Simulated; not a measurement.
# CdS (P6_3mc):K_Cd, thermodynamic levels from a 72-atom cell

Charge states of K_Cd in CdS (P6_3mc), set against the band edges. Model: a cell of 72 host atoms with 1 Cd taken out and 1 K put in.

Calculated with an electronic-structure code; place-levels on r2SCAN runs: charge-transition levels and formation energies with image-charge correction and potential alignment at the atomic sites; PAW set soft_1.

### Step 1. The structure

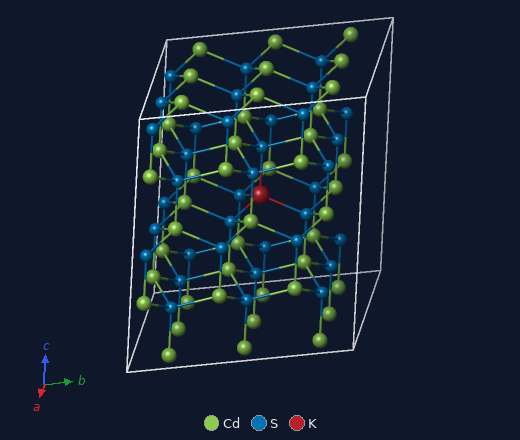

The cell as given, slightly off an axis (cadmium green, sulfur blue, potassium red). Some periodic images of atoms are drawn too.

The cell holds 72 atoms: 35 Cd, 36 S and 1 K. Its edges and angles: a = 12.492 Å, b = 12.492 Å, c = 13.535 Å, α = 90.0°, β = 90.0°, γ = 120.0°. It derives from CdS (space group P6_3mc). Nearest the centre at fractional (0.444, 0.556, 0.500): K38 at 0.00 Å, S11 at 2.54 Å, S43 at 2.54 Å, S35 at 2.54 Å, S40 at 2.55 Å, Cd9 at 4.15 Å, Cd13 at 4.15 Å, Cd41 at 4.15 Å.

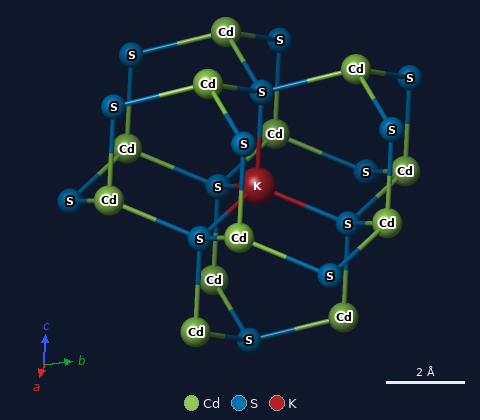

The atoms within 5 Å of the centre.

Structure file:

```xyz
72
Lattice="12.4917 0.0000 0.0000 -6.2458 10.8181 0.0000 0.0000 0.0000 13.5350" Properties=species:S:1:pos:R:3 pbc="T T T"
Cd    2.0819    1.2020    3.3845
Cd    0.0000    2.4040    0.0007
S     2.0819    1.2020    5.9344
S     0.0000    2.4040    2.5506
Cd    2.0819    1.2020   10.1520
Cd    0.0000    2.4040    6.7682
S     2.0819    1.2020   12.7019
S     0.0000    2.4040    9.3181
Cd    0.0000    4.8080    3.3845
Cd   -2.0819    6.0101    0.0007
S     0.0000    4.8080    5.9344
S    -2.0819    6.0101    2.5506
Cd    0.0000    4.8080   10.1520
Cd   -2.0819    6.0101    6.7682
S     0.0000    4.8080   12.7019
S    -2.0819    6.0101    9.3181
Cd   -2.0819    8.4141    3.3845
Cd   -4.1639    9.6161    0.0007
S    -2.0819    8.4141    5.9344
S    -4.1639    9.6161    2.5506
Cd   -2.0819    8.4141   10.1520
Cd   -4.1639    9.6161    6.7682
S    -2.0819    8.4141   12.7019
S    -4.1639    9.6161    9.3181
Cd    6.2458    1.2020    3.3845
Cd    4.1639    2.4040    0.0007
S     6.2458    1.2020    5.9344
S     4.1639    2.4040    2.5506
Cd    6.2458    1.2020   10.1520
Cd    4.1639    2.4040    6.7682
S     6.2458    1.2020   12.7019
S     4.1639    2.4040    9.3181
Cd    4.1639    4.8080    3.3845
Cd    2.0819    6.0101    0.0007
S     4.1639    4.8080    5.9344
S     2.0819    6.0101    2.5506
Cd    4.1639    4.8080   10.1520
K     2.0819    6.0101    6.7682
S     4.1639    4.8080   12.7019
S     2.0819    6.0101    9.3181
Cd    2.0819    8.4141    3.3845
Cd    0.0000    9.6161    0.0007
S     2.0819    8.4141    5.9344
S     0.0000    9.6161    2.5506
Cd    2.0819    8.4141   10.1520
Cd    0.0000    9.6161    6.7682
S     2.0819    8.4141   12.7019
S     0.0000    9.6161    9.3181
Cd   10.4097    1.2020    3.3845
Cd    8.3278    2.4040    0.0007
S    10.4097    1.2020    5.9344
S     8.3278    2.4040    2.5506
Cd   10.4097    1.2020   10.1520
Cd    8.3278    2.4040    6.7682
S    10.4097    1.2020   12.7019
S     8.3278    2.4040    9.3181
Cd    8.3278    4.8080    3.3845
Cd    6.2458    6.0101    0.0007
S     8.3278    4.8080    5.9344
S     6.2458    6.0101    2.5506
Cd    8.3278    4.8080   10.1520
Cd    6.2458    6.0101    6.7682
S     8.3278    4.8080   12.7019
S     6.2458    6.0101    9.3181
Cd    6.2458    8.4141    3.3845
Cd    4.1639    9.6161    0.0007
S     6.2458    8.4141    5.9344
S     4.1639    9.6161    2.5506
Cd    6.2458    8.4141   10.1520
Cd    4.1639    9.6161    6.7682
S     6.2458    8.4141   12.7019
S     4.1639    9.6161    9.3181
```

Screening for the image-charge correction: ε∞ = (6.29, 6.29, 6.38), ε0 = (9.82, 9.82, 10.49), computed on the host (DFPT, PBEsol, on the r2SCAN cell), and a cell off the functional's own equilibrium shifts the ionic part.

The cell's shortest repeat is 12.5 Å.

### Step 2. The runs of each charge state

A transition level is the Fermi level at which two charge states cost the same, so each charge needs its own total energy, at its own relaxed structure.

Random displacements of about 0.05 Å break the site symmetry at the start, so that the relaxation can reach a distorted minimum if there is one. Forces are taken at one point at (¼, ¼, ¼). The cell holds 1 electron more than the neutral one, with a uniform background that keeps it neutral on the whole.

The sampling was tested on the host first: at the k-points planned (1x1x1 shifted 0.25 0.25 0.25) its energy lies -0.011 eV an atom from the dense-mesh value, under the bound of 0.02 eV set for this test; that bounds the host's error, not the defect's.

One of the inputs; charge, spin and start change from state to state.

File qm1.relax/input.yaml:

```yaml
crystal:
  lattice:
    - [4.16389211, -3.0e-08, 0.0]
    - [-2.08194603, 3.60603636, 0.0]
    - [0.0, 0.0, 6.76750658]
  atoms:
    - { symbol: Cd, position: [0.66666667, 0.33333333, 0.50010523] }
    - { symbol: Cd, position: [0.33333333, 0.66666667, 0.00010523] }
    - { symbol: S, position: [0.66666667, 0.33333333, 0.87689477] }
    - { symbol: S, position: [0.33333333, 0.66666667, 0.37689477] }
  supercell: [3, 3, 2]
  defects: [{ substitution: { at: 37, symbol: K } }]
total_charge: -1
basis:
  ecutwfc: 500
  xc_grid: 2
hamiltonian:
  xc: r2scan
  pseudopotentials: { kind: paw, paw: { folder: soft_1 } }
kpoints:
  mp_grid: { grid: [1, 1, 1], shift: [0.25, 0.25, 0.25] }
scf:
  occupations: { method: fixed }
  max_iter: 60
output:
  forces: true
  charged_corrections: { epsilon: [6.29, 6.29, 6.38], static_epsilon: [9.82, 9.82, 10.49] }
relax:
  f_tol: 0.02
  max_steps: 80
  random_displacement: { amplitude: 0.05, seed: 3811 }
checkpoint:
  write: "../qm1.relax.run"
  compress: false
  write_wavefunctions: true
  write_every: 100000
```

On the command line:

```sh
> dft run input.yaml --threads 10 --pin off --max-ram 37683MiB --backend cuda --events-out ev --progress --plain --runs-dir out
```

The relaxed structure is kept and the sampling changed to a 2×2×2 shifted mesh.

The run of this state that the levels use, under r2SCAN:

File qm1.point/input.yaml:

```yaml
crystal:
  checkpoint: "../qm1.relax.run"
  host: checkpoint
total_charge: -1
basis:
  ecutwfc: 500
  xc_grid: 2
hamiltonian:
  xc: r2scan
  pseudopotentials: { kind: paw, paw: { folder: soft_1 } }
kpoints:
  mp_grid: { grid: [2, 2, 2], shift: [0.5, 0.5, 0.5] }
scf:
  occupations: { method: fermi_dirac, width: 0.01 }
  max_iter: 60
output:
  forces: true
  eigenvalues: true
  charged_corrections:
    epsilon: [6.29, 6.29, 6.38]
    static_epsilon: [9.82, 9.82, 10.49]
    defect_position: [0.444444, 0.555556, 0.500053]
  eigenstates: { localisation: true }
  populations: true
  band_densities: [{ bands: [v1, v1] }, { bands: [c1, c1] }]
  write_density: true
  write_potential: true
  volumetric_format: npy
  elf: true
checkpoint:
  read: "../qm1.relax.run"
  write: "../qm1.point.run"
  compress: false
  write_wavefunctions: false
  write_every: 100000
```

Relaxations under r2SCAN at one point at (¼, ¼, ¼); times on 1 × NVIDIA H100 80GB HBM3 with 10 threads of AMD EPYC 7R13 (Zen 3), shared host:

| charge | moment (μB) | occupations | outcome | steps | largest displacement against the far atoms (Å) | time |
| --- | --- | --- | --- | --- | --- | --- |
| −1 | 0 | fixed | converged | 9 | 0.69 | 17 s |
| 0 | 1 | fixed | converged | 7 | 0.58 | 26 s |
| +1 | 0 | fixed | not converged | - | - | 4.6 s |
| +1 | 0 | fermi-dirac | converged | 10 | 0.57 | 21 s |
| +1 | 2 | fixed | converged | 11 | 0.60 | 40 s |

Single points under r2SCAN at a 2×2×2 shifted mesh; times on 1 × NVIDIA H100 80GB HBM3 with 10 threads of AMD EPYC 7R13 (Zen 3), shared host:

| charge | moment (μB) | occupations | outcome | time |
| --- | --- | --- | --- | --- |
| −1 | 0 | fermi-dirac | converged | 14 s |
| 0 | 1 | fermi-dirac | converged | 32 s |
| +1 | 0 | fermi-dirac | converged | 14 s |
| +1 | 2 | fermi-dirac | converged | 36 s |

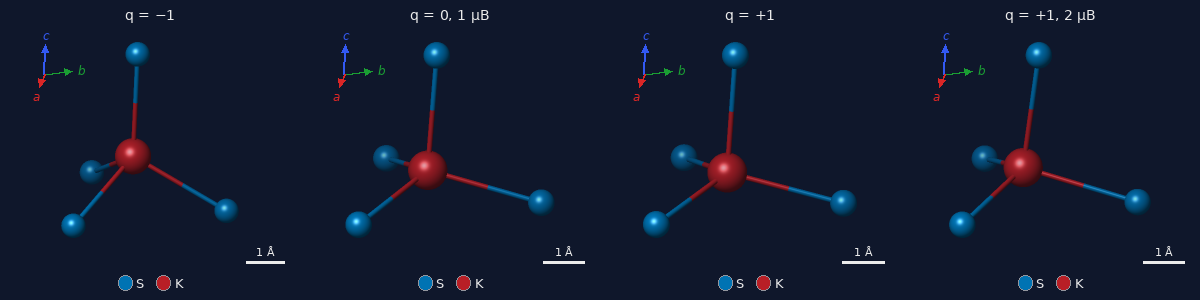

The structures near the centre after relaxation with r2SCAN, by charge.

Distances (Å) from K38 to the nearest atoms after relaxation with r2SCAN:

| charge | moment (μB) | 1. | 2. | 3. | 4. | 5. | 6. |
| --- | --- | --- | --- | --- | --- | --- | --- |
| −1 | 0 | S 2.90 | S 2.90 | S 2.90 | S 2.91 | Cd 4.01 | Cd 4.01 |
| 0 | 1 | S 2.90 | S 2.91 | S 2.91 | S 2.96 | S 3.82 | Cd 3.99 |
| +1 | 0 | S 2.91 | S 2.92 | S 2.92 | S 2.99 | S 3.73 | Cd 3.95 |
| +1 | 2 | S 2.93 | S 2.93 | S 2.95 | S 2.99 | S 3.85 | Cd 4.00 |

### Step 3. place-levels, r2SCAN

A charged cell interacts with its images and the background, and its potential has another zero than the host's. place-levels removes the first by a point-charge model, screened by the static dielectric constant since the ions have relaxed around the charge, and the second by comparing potentials at atoms far from the defect.

The host is a run of the defect-free crystal in the same cutoffs, grids and k-points, so that basis and sampling errors cancel in part in the differences. The host is run in a cell of 4 atoms on a matching mesh. Its band edges are searched through the zone by a band path, so the gap is smaller than, or equal to, that on the mesh. Chemical potentials are energies per atom of Cd (hcp) and K (bcc), run with the same functional and cutoff.

File levels.point.yaml:

```yaml
host:
  run: host.point.run
states: [qm1.point.run, q0_M1.point.run, qp1.point.run, qp1_M2.point.run]
geometry_from:
  qm1.point.run: qm1.relax.run
  q0_M1.point.run: q0_M1.relax.run
  qp1.point.run: qp1.relax_smeared.run
  qp1_M2.point.run: qp1_M2.relax.run
  host.point.run: host.relax.run
chemical_potentials:
  Cd:
    energy: -8268.253598
    dataset: "<sha256 of the dataset>"
  K:
    energy: -1542.48138
    dataset: <sha256 of the dataset>
epsilon: [6.29, 6.29, 6.38]
static_epsilon: [9.82, 9.82, 10.49]
vertical:
  - { from: qm1.point.run, to: qm1.point_neutral.run }
  - { from: qp1.point.run, to: qp1.point_neutral.run }
  - { from: qp1_M2.point.run, to: qp1_M2.point_neutral.run }
```

On the command line:

```sh
> dft place-levels levels.point.yaml -- --threads 10 --pin off --max-ram 37683MiB
```

Numbers of over 12 decimals in the logs are rounded to 6 here.

Log:

```text
[... repeated set-up lines and file paths are left out, and long positions are rounded to six places ...]
(+1/0) 0.000 eV above the valence edge (-0.165 eV without the band-filling correction), 1.628 eV under the conduction edge
(0/-1) 0.191 eV above the valence edge, 1.437 eV under the conduction edge
formation energy of charge +1: +1.308 eV with the Fermi level at the valence edge
formation energy of charge 0: +1.308 eV with the Fermi level at the valence edge
formation energy of charge -1: +1.499 eV with the Fermi level at the valence edge
vertical -1 to 0: no energy, since no alignment is typed
  the change from vertical[0].from (qm1.point.run) to vertical[0].to (qm1.point_neutral.run): by its potential at epsilon [6.29, 6.29, 6.38] it stands at 0.495 0.506 0.410, with an rms radius of about 4.9 Å (2.9 2.9 2.7 Å across the planes of the cell's [...]
vertical +1 to 0: no energy, since no alignment is typed
  the change from vertical[1].from (qp1.point.run) to vertical[1].to (qp1.point_neutral.run): by its potential at epsilon [6.29, 6.29, 6.38] it stands at 0.574 0.426 0.416, with an rms radius of about 7.1 Å (4.0 3.9 4.4 Å across the planes of the cell's [...]
vertical +1 to 0: no energy, since no alignment is typed
  the change from vertical[2].from (qp1_M2.point.run) to vertical[2].to (qp1_M2.point_neutral.run): by its potential at epsilon [6.29, 6.29, 6.38] it stands at 0.528 0.521 0.461, with an rms radius of about 5.3 Å (2.6 3.0 3.4 Å across the planes of the cell's [...]
  edges by r2scan, gap 1.628 eV; the host is sampled to repeats of 24.98 Å
  the defect's cells are sampled to repeats of 24.98 Å, like sampling
  charge +1: -323603.3932 eV with its correction of +0.004 eV, at epsilon [9.82, 9.82, 10.49], aligned at sites: -0.1627 eV, mean over 33 atomic sites at or beyond 6.25 Å from the defect at [0.4444, 0.5556, 0.5001], with -0.004071 for the charge's moments and [...]
  states[3] (qp1_M2.point.run): levels filled in part (TS 0.006 eV): its energy is of no whole electron's
  charge 0: +0.000 eV for its dipole among its images, +0.000 omitted
  states[1] (q0_M1.point.run): levels filled in part (TS 0.003 eV): its energy is of no whole electron's
  charge -1: -323590.7472 eV with its correction of +0.231 eV, at epsilon [9.82, 9.82, 10.49], aligned at sites: -0.0644 eV, mean over 33 atomic sites at or beyond 6.25 Å from the defect at [0.4444, 0.5556, 0.5001], with -0.010813 for the charge's moments and [...]
  charge +1: states[2] (qp1.point.run) stands 0.006 eV higher, with a moment of 0.00 μB against 2.00
  states[2] (qp1.point.run): levels filled in part (TS 0.013 eV): its energy is of no whole electron's
  of states[3] (qp1_M2.point.run): it parts from the run at its places by a charge that spreads by about 3 Å along one vector (1.9 Å or more is wide), by its potential at epsilon [6.29, 6.29, 6.38], taken for that of held ions (one typed too small widens it), [...]
  of states[1] (q0_M1.point.run): its displacements don't fall off away from the defect: farther atoms stand 0.035 Å off the host's places. [...]
  of states[0] (qm1.point.run): it parts from the run at its places by a charge that spreads by about 2.9 Å along one vector (1.9 Å or more is wide), by its potential at epsilon [6.29, 6.29, 6.38], taken for that of held ions (one typed too small widens it), [...]
  of states[2] (qp1.point.run): it parts from the run at its places by a charge that spreads by about 4 Å along one vector (1.9 Å or more is wide), by its potential at epsilon [6.29, 6.29, 6.38], taken for that of held ions (one typed too small widens it), [...]
  of vertical[0].from (qm1.point.run): its displacements don't fall off away from the defect: farther atoms stand 0.045 Å off the host's places. [...]
  vertical[0].to (qm1.point_neutral.run): levels filled in part (TS 0.006 eV): its energy is of no whole electron's
  of vertical[0].to (qm1.point_neutral.run): its displacements don't fall off away from the defect: farther atoms stand 0.045 Å off the host's places. [...]
  vertical[1].from (qp1.point.run): levels filled in part (TS 0.013 eV): its energy is of no whole electron's
  of vertical[1].from (qp1.point.run): its displacements don't fall off away from the defect: farther atoms stand 0.04 Å off the host's places. [...]
  vertical[1].to (qp1.point_neutral.run): levels filled in part (TS 0.002 eV): its energy is of no whole electron's
  of vertical[1].to (qp1.point_neutral.run): its displacements don't fall off away from the defect: farther atoms stand 0.04 Å off the host's places. [...]
  vertical[2].from (qp1_M2.point.run): levels filled in part (TS 0.006 eV): its energy is of no whole electron's
  of vertical[2].from (qp1_M2.point.run): its displacements don't fall off away from the defect: farther atoms stand 0.038 Å off the host's places. [...]
  vertical[2].to (qp1_M2.point_neutral.run): levels filled in part (TS 0.002 eV): its energy is of no whole electron's
  of vertical[2].to (qp1_M2.point_neutral.run): its displacements don't fall off away from the defect: farther atoms stand 0.038 Å off the host's places. [...]
```

Wall time 0.44 s (10 threads of AMD EPYC 7R13 (Zen 3), shared host).

Under r2SCAN the gap is 1.63 eV, (+1/0) 0.00 (with band filling), (0/−1) 0.19 eV.

Levels between the charges placed, in eV above the valence top:

|  | gap (eV) | (+1/0) | (0/−1) |
| --- | --- | --- | --- |
| r2SCAN | 1.63 | 0.00 | 0.19 |

Corrections by state:

| charge | moment (μB) | image terms and alignment (eV) | band filling (eV) | ε used | over the lowest of its charge, as the program ranks them, band filling apart (eV) |
| --- | --- | --- | --- | --- | --- |
| +1 | 2.0 | 0.004 | -0.165 | principal values (9.82, 9.82, 10.49) | 0.000 |
| 0 | 1.0 | 0.000 | - | - | 0.000 |
| −1 | 0.0 | 0.231 | - | principal values (9.82, 9.82, 10.49) | 0.000 |
| +1 | 0.0 | -0.011 | - | principal values (9.82, 9.82, 10.49) | 0.006 |

The charged structures listed were also run neutral, and place-levels reads from each pair, by the potential or the spins, how wide the charge is by which they differ; that can be the carrier of either run.

| charge | rms radius (Å) | spread where it is widest against the cell (Å) | wide from (Å) | reading |
| --- | --- | --- | --- | --- |
| +1 | 5.3 | 3.00 | 1.87 | wide |
| −1 | 4.9 | 2.88 | 1.87 | wide |

The neutral runs of these pairs need not share the spin of the lowest neutral state, and very wide values only mean spread over the cell.

From the program's caveats on the states, each cut to its opening words:

- charge +1 (2 μB): it parts from the run at its places by a charge that spreads by about 3 Å along one vector (1.9 Å or more is wide), by its potential at epsilon [6.29, 6.29, [...]
- charge +1 (2 μB): a band-filling correction moves a carrier to the host's band edge, which changes its energy by -0.165 eV
- charge +1 (2 μB): its displacements don't fall off away from the defect: farther atoms stand 0.038 Å off the host's places
- charge +1 (2 μB): its moments are held at its close (magnetization.spin_locking), by a field of 0.019 eV a Bohr magneton, and its energy and levels are of the state that this [...]
- charge +1 (2 μB), 0 (1 μB): flagged: stability check not made
- charge 0 (1 μB): its displacements don't fall off away from the defect: farther atoms stand 0.035 Å off the host's places
- charge −1: it parts from the run at its places by a charge that spreads by about 2.9 Å along one vector (1.9 Å or more is wide), by its potential at epsilon [6.29, 6.29, [...]
- charge −1: its alignment with the host at atomic sites is doubtful: the mean over the far sites moves by +0.0568 eV from their farther parts to their nearer, more than [...]
- charge −1: its displacements don't fall off away from the defect: farther atoms stand 0.045 Å off the host's places
- charge +1: it parts from the run at its places by a charge that spreads by about 4 Å along one vector (1.9 Å or more is wide), by its potential at epsilon [6.29, 6.29, [...]
- charge +1: its displacements don't fall off away from the defect: farther atoms stand 0.04 Å off the host's places

The host's formation energy from the elements is -0.809 eV per atom; it sets how far the chemical potentials can move.

Limit set by the element alone; other compounds of these elements are not counted. Chemical potentials from the elements' reference states: Cd 0.00 eV, S -1.62 eV, K 0.00 eV. Formation energy by charge state (Cd-rich; gap 1.63 eV):

| charge | at valence top (eV) | at conduction bottom (eV) | correction included (eV) |
| --- | --- | --- | --- |
| +1 | 1.31 | 2.94 | -0.16 |
| 0 | 1.31 | 1.31 | 0.00 |
| −1 | 1.50 | -0.13 | 0.23 |

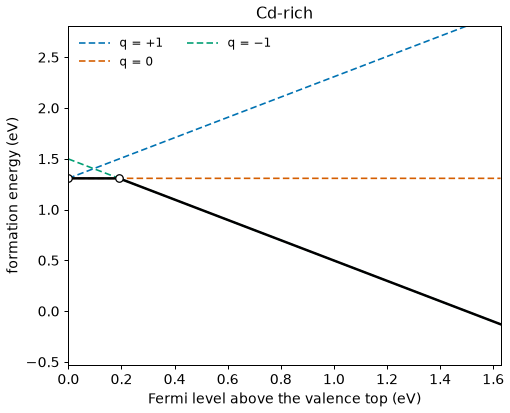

Formation energy against Fermi level; the thick line follows the lowest charge state and circles mark the transition levels.

(Continued in part 2 of 2.)

[Logs are printed without paths, hosts, clocks, repeated set-up lines and the standing remarks that a program may print on its own settings, such as how far it seeks lower states.]

[Hosts, paths, dates, database ids (printed as entryN), source tags and the programs' standing remarks are cut or masked in the printed files.]

[Where a table of states has a column of steps, it counts the stored structures, which are thinned; the runs took as many ionic steps or more.]

[A defect's name tells the site on which it was built; relaxed atoms can leave that site.]

[For some hosts the program warned that the k-mesh of the response run may be too coarse for force constants and the static dielectric constant; such warnings are not shown here.]
